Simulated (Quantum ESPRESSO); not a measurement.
# Atomic motion in the optical modes of CsCaBr₃

CsCaBr₃, cubic, space group Pm3̄m (No. 221), a = 5.526 Å. Drawn are three of the zone-centre modes. The arrows give direction and relative size of each atom's displacement. Modes computed with LDA in Quantum ESPRESSO (a plane-wave cutoff of 1075 eV and 4 × 4 × 4 k-points), at the computed lattice constants.

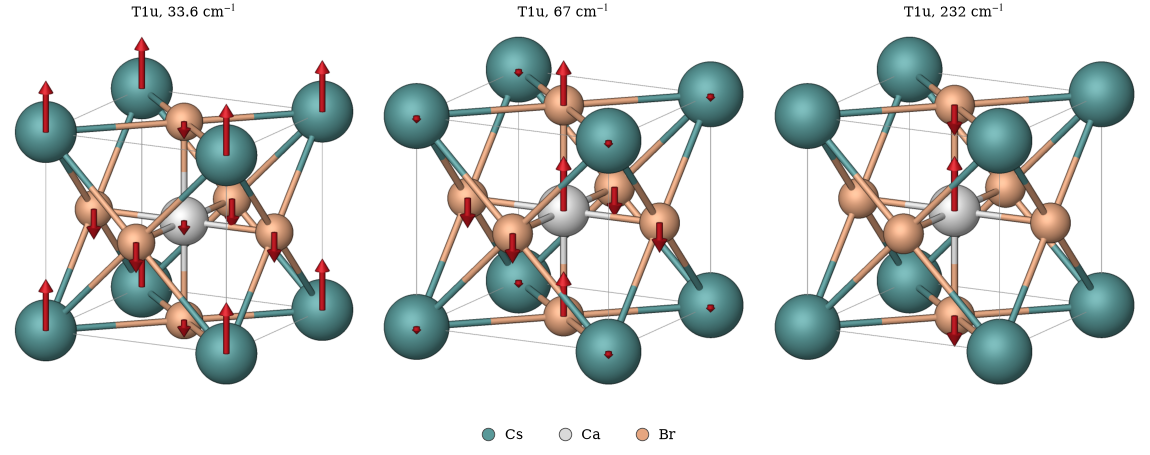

The T1u mode at 33.6 cm⁻¹ is threefold, so the motion can also point elsewhere; in it Cs has 66 % of the kinetic energy. It absorbs infrared light. The T1u mode at 67 cm⁻¹ is threefold, so the motion can also point elsewhere; in it Br has 71 % of the kinetic energy. The T1u mode at 232 cm⁻¹ is threefold, so the motion can also point elsewhere; in it the Cs atom stays at rest and the Ca atom and the Br atoms move. The electric field that a polar vibration sets up near the zone centre splits off a longitudinal mode at a higher frequency, which isn't drawn here.

The structure is taken as given: this run doesn't tell whether it is the form that the compound takes at room conditions.

Wall times in the study that this comes from, which may hold more runs than are used here (LDA, CsCaBr3, 5 atoms, k-mesh 4×4×4, cutoff 79 Ry), on shared hosts:

| program | run | hardware | wall time |
| --- | --- | --- | --- |
| Quantum ESPRESSO's pw.x | SCF | 4 MPI ranks of Intel Xeon at 2.70GHz | 34 s |
| Quantum ESPRESSO's ph.x | phonons by linear response | 4 MPI ranks of Intel Xeon at 2.70GHz | 18 min |
| Quantum ESPRESSO's dynmat.x | zone-centre modes, IR and Raman | 1 thread of Intel Xeon at 2.70GHz | 0.74 s |

Each time is that of one step. Some steps read the files of earlier runs, which need not all be listed here.

[This study's Quantum ESPRESSO runs used version 7.5.]
